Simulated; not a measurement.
# RbScS₂: valence photoemission at four photon energies

RbScS₂ (space group R3̄m, No. 166); a = 3.830 Å and c = 22.656 Å. A PBEsol calculation by the program (a plane-wave cutoff of 420 eV and 8 × 8 × 8 k-points); the density of states was taken on 14 × 14 × 14 k-points. Each shell's density of states is weighted with its atomic cross section and its angular factor (unpolarised light, analyser at 60°) and broadened (Gaussian of 0.6 eV, Lorentzian of 0.1 eV growing by 0.05 eV per eV of depth).

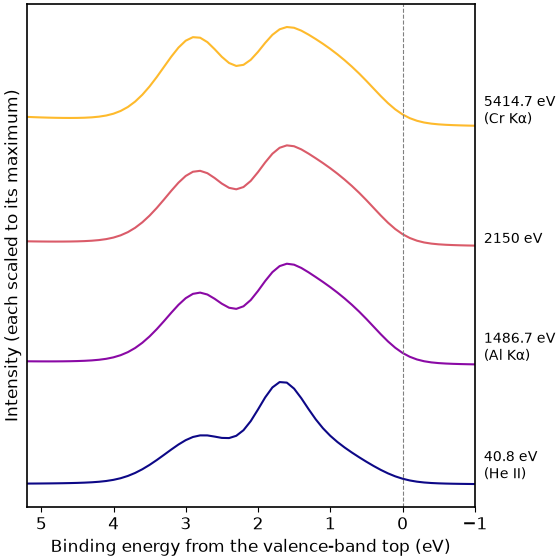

Shares of the plotted intensity:

```
    photon energy  S 3p (%)  Sc 3d (%)  S 3s (%)  Rb 4p (%)
  40.8 eV (He II)        32         66         1          1
1486.7 eV (Al Kα)        85          3         5          3
          2150 eV        82          2         7          4
5414.7 eV (Cr Kα)        68          1        13          7
```

The strongest peak in the plot stays near 1.6 eV at every photon energy. S 3p gives 32 % of the plotted intensity at 40.8 eV and 68 % at 5414.7 eV. Other strong lines lie outside the plot: Rb 4p at 10.2 eV, Rb 4s at 26.3 eV (with 5414.7 eV photons) and Sc 3p at 27.4 eV (with 1486.7 and 2150 eV photons). With the lifetime broadening chosen here, their tails reach into the plot and count in the shares. Deeper filled states (mostly S 3s, near 11.6 eV) aren't shown.

The levels are Kohn–Sham ones, so measured peaks can lie elsewhere, and satellites and background are missing.

Run time: 17 s on 2 threads of Arm Neoverse V2, shared host (SCF, bands and DOS, PBEsol, RbScS2, 4 atoms, k-mesh 8×8×8, cutoff 420 eV, dense mesh 14×14×14).
